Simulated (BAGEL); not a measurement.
# PBE0/def2-SVPD (density fitting with cc-pvqz-jkfit) run of C3H5N (propanenitrile)

What is the energy change on altering one bond length of C3H5N (propanenitrile) at PBE0/def2-SVPD (density fitting with cc-pvqz-jkfit)? 

Program for the calculation: BAGEL 1.2.2.

**What was measured.**

NIST CCCBDB quotes, for the gas: dipole moment 4.02 D.

The results are compared with them further down.

## 1. The structure to begin with

The species is C3H5N (9 atoms), meant as a singlet with charge 0. As SMILES, `CCC#N`. The shape is that of a PBE0-D4/def2-TZVP optimisation.

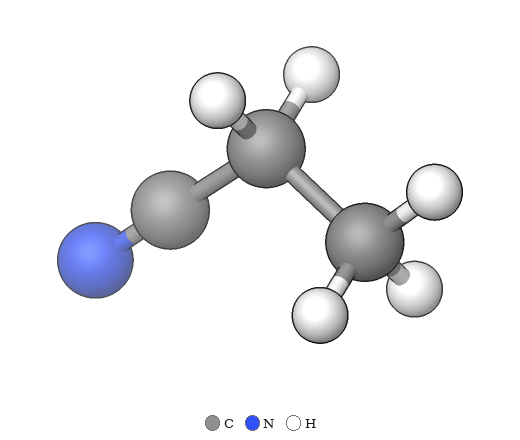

The structure, seen from a chosen angle (carbon grey, nitrogen blue, hydrogen white).

## 2. The energy at PBE0/def2-SVPD (density fitting with cc-pvqz-jkfit)

Contents of input.json:

```json
{ "bagel" : [

{
  "title" : "molecule",
  "basis" : "def2-svpd.json",
  "df_basis" : "cc-pvqz-jkfit",
  "angstrom" : true,
  "geometry" : [
    { "atom" : "C", "xyz" : [   -0.406530,    0.827960,   -0.438170 ] },
    { "atom" : "C", "xyz" : [   -0.117130,   -0.318420,    0.526230 ] },
    { "atom" : "C", "xyz" : [    0.980750,   -1.159530,    0.075140 ] },
    { "atom" : "N", "xyz" : [    1.850440,   -1.812720,   -0.296990 ] },
    { "atom" : "H", "xyz" : [   -0.677880,    0.448780,   -1.424000 ] },
    { "atom" : "H", "xyz" : [   -1.233850,    1.430130,   -0.060230 ] },
    { "atom" : "H", "xyz" : [    0.466080,    1.472300,   -0.550620 ] },
    { "atom" : "H", "xyz" : [   -0.999220,   -0.953050,    0.650040 ] },
    { "atom" : "H", "xyz" : [    0.137320,    0.064530,    1.518590 ] }
  ]
},
{ "title" : "ks", "xc_func" : "pbe0", "charge" : 0 },
{ "title" : "print", "file" : "orbitals.molden", "orbitals" : true }

]}
```

The basis set def2-SVPD is read from a file made from the Basis Set Exchange's data (not shown).

Started as:

```
$ BAGEL_NUM_THREADS=1 BAGEL input.json > input.out
```

The program printed:

```text
* using 1 threads per process

  ===============================================================
  ===============================================================

  *** Geometry ***

  { "atom" : "C", "xyz" : [     -0.768230,      1.564618,     -0.828021 ] },
  { "atom" : "C", "xyz" : [     -0.221344,     -0.601727,      0.994431 ] },
  { "atom" : "C", "xyz" : [      1.853349,     -2.191194,      0.141994 ] },
  { "atom" : "N", "xyz" : [      3.496825,     -3.425544,     -0.561230 ] },
  { "atom" : "H", "xyz" : [     -1.281008,      0.848071,     -2.690970 ] },
  { "atom" : "H", "xyz" : [     -2.331639,      2.702554,     -0.113818 ] },
  { "atom" : "H", "xyz" : [      0.880764,      2.782244,     -1.040521 ] },
  { "atom" : "H", "xyz" : [     -1.888252,     -1.801003,      1.228398 ] },
  { "atom" : "H", "xyz" : [      0.259497,      0.121944,      2.869719 ] },

  Number of auxiliary basis functions:      679

  Since a DF basis is specified, we compute 2- and 3-index integrals:
    o Being stored without compression. Storage requirement is 0.078 GB

  Number of basis functions:      120
  Number of electrons      :       30

    * METHOD: MOLECULE                             0.45

  *** Kohn-Sham DFT ***

    * Removing 16747 points whose weight is below 1.00e-10
    * Grid points: 117407

  === Nuclear Repulsion ===
   103.3563791315

       - DIIS with orbital gradients will be used.

  === KS iteration (pbe0 / def2-svpd.json) ===
      0       -135.44986375          0.11567222           0.43
      1       -112.71509332          0.15524763           0.42
      2       -127.81063972          0.15610953           0.41
      3       -153.11561236          0.14017678           0.41
      4       -169.04678153          0.07059510           0.41
      5       -171.12749608          0.03098796           0.41
      6       -171.27634051          0.02762630           0.41
      7       -171.70912327          0.00653765           0.41
      8       -171.73627563          0.00094934           0.41
      9       -171.73656992          0.00039928           0.41
     10       -171.73666239          0.00005879           0.41
     11       -171.73666385          0.00001285           0.41
     12       -171.73666393          0.00000341           0.41
     13       -171.73666393          0.00000142           0.41
     14       -171.73666394          0.00000065           0.41
     15       -171.73666394          0.00000017           0.41
     16       -171.73666394          0.00000006           0.41
     17       -171.73666394          0.00000001           0.41
    * SCF iteration converged.

    * Permanent dipole moment:
           (    1.213842,    -0.978941,    -0.440995) a.u.

    * METHOD: KS                                   8.08

    * METHOD: PRINT                                0.02

  ===============================================================
```

It took 9 s on 1 thread of Arm Neoverse V2, shared host; peak memory 0.65 GiB.

## 3. The distorted shape, same level

Contents of calc.json:

```json
{ "bagel": [

{
  "title": "molecule",
  "basis": "def2-svpd.json",
  "df_basis": "cc-pvqz-jkfit",
  "angstrom": true,
  "geometry": [
    { "atom": "C", "xyz": [   -0.449931,    0.999881,   -0.582800 ] },
    { "atom": "C", "xyz": [   -0.117130,   -0.318420,    0.526230 ] },
    { "atom": "C", "xyz": [    0.980750,   -1.159530,    0.075140 ] },
    { "atom": "N", "xyz": [    1.850440,   -1.812720,   -0.296990 ] },
    { "atom": "H", "xyz": [   -0.721281,    0.620701,   -1.568630 ] },
    { "atom": "H", "xyz": [   -1.277251,    1.602051,   -0.204860 ] },
    { "atom": "H", "xyz": [    0.422679,    1.644221,   -0.695250 ] },
    { "atom": "H", "xyz": [   -0.999220,   -0.953050,    0.650040 ] },
    { "atom": "H", "xyz": [    0.137320,    0.064530,    1.518590 ] }
  ]
},
{ "title": "ks", "xc_func": "pbe0" },
{ "title": "print", "file": "orbitals.molden", "orbitals": true }

]}
```

The basis set def2-SVPD is read from a file made from the Basis Set Exchange's data (not shown).

Started as:

```
$ BAGEL_NUM_THREADS=1 BAGEL calc.json > calc.out
```

The program printed:

```text
* using 1 threads per process

  ===============================================================
  ===============================================================

  *** Geometry ***

  { "atom" : "C", "xyz" : [     -0.850246,      1.889501,     -1.101332 ] },
  { "atom" : "C", "xyz" : [     -0.221344,     -0.601727,      0.994431 ] },
  { "atom" : "C", "xyz" : [      1.853349,     -2.191194,      0.141994 ] },
  { "atom" : "N", "xyz" : [      3.496825,     -3.425544,     -0.561230 ] },
  { "atom" : "H", "xyz" : [     -1.363024,      1.172955,     -2.964281 ] },
  { "atom" : "H", "xyz" : [     -2.413655,      3.027438,     -0.387129 ] },
  { "atom" : "H", "xyz" : [      0.798748,      3.107127,     -1.313832 ] },
  { "atom" : "H", "xyz" : [     -1.888252,     -1.801003,      1.228398 ] },
  { "atom" : "H", "xyz" : [      0.259497,      0.121944,      2.869719 ] },

  Number of auxiliary basis functions:      679

  Since a DF basis is specified, we compute 2- and 3-index integrals:
    o Being stored without compression. Storage requirement is 0.078 GB

  Number of basis functions:      120
  Number of electrons      :       30

    * METHOD: MOLECULE                             0.45

  *** Kohn-Sham DFT ***

    * Removing 16139 points whose weight is below 1.00e-10
    * Grid points: 118015

  === Nuclear Repulsion ===
    99.8222069330

       - DIIS with orbital gradients will be used.

  === KS iteration (pbe0 / def2-svpd.json) ===
      0       -132.55797257          0.11108232           0.44
      1       -106.26387035          0.14741097           0.42
      2       -129.91803785          0.14256980           0.42
      3       -153.43449503          0.12208497           0.42
      4       -169.34449686          0.06702411           0.42
      5       -167.73857265          0.06195860           0.42
      6       -171.60171728          0.01414603           0.42
      7       -171.56678005          0.01549929           0.42
      8       -171.71609798          0.00169675           0.42
      9       -171.71767949          0.00064719           0.42
     10       -171.71782338          0.00038272           0.42
     11       -171.71789451          0.00008695           0.42
     12       -171.71789820          0.00001377           0.42
     13       -171.71789825          0.00001050           0.42
     14       -171.71789832          0.00000134           0.42
     15       -171.71789832          0.00000197           0.42
     16       -171.71789832          0.00000021           0.42
     17       -171.71789832          0.00000007           0.43
     18       -171.71789832          0.00000001           0.43
     19       -171.71789832          0.00000001           0.43
    * SCF iteration converged.

    * Permanent dipole moment:
           (    1.225482,    -1.026430,    -0.400608) a.u.

    * METHOD: KS                                   9.11

    * METHOD: PRINT                                0.02

  ===============================================================
```

It took 9.9 s on 1 thread of Arm Neoverse V2, shared host; peak memory 0.65 GiB.

## 4. What came out

Level: PBE0/def2-SVPD (density fitting with cc-pvqz-jkfit).

| quantity | value |
| --- | --- |
| first shape: total energy | -171.73666 Eh |
| first shape: dipole moment | 4.12 D |
| first shape: HOMO energy | -9.38 eV |
| first shape: LUMO energy | 0.26 eV |
| first shape: HOMO–LUMO gap | 9.63 eV |
| distorted shape: total energy | -171.71790 Eh |
| distorted shape: dipole moment | 4.19 D |
| distorted shape: HOMO energy | -9.22 eV |
| distorted shape: LUMO energy | 0.21 eV |
| distorted shape: HOMO–LUMO gap | 9.43 eV |
| energy change with the C1–C2 bond stretched from 1.526 to 1.755 Å | 0.511 eV |

**Reading.** With the C1–C2 bond stretched from 1.526 to 1.755 Å the energy rises by 0.51 eV (11.8 kcal/mol). The first shape isn't relaxed at this level, so the change isn't measured from a minimum. Experiment gives 4.02 D for the dipole moment (NIST CCCBDB), so the computed value is 0.10 D (2.5 %) too high.
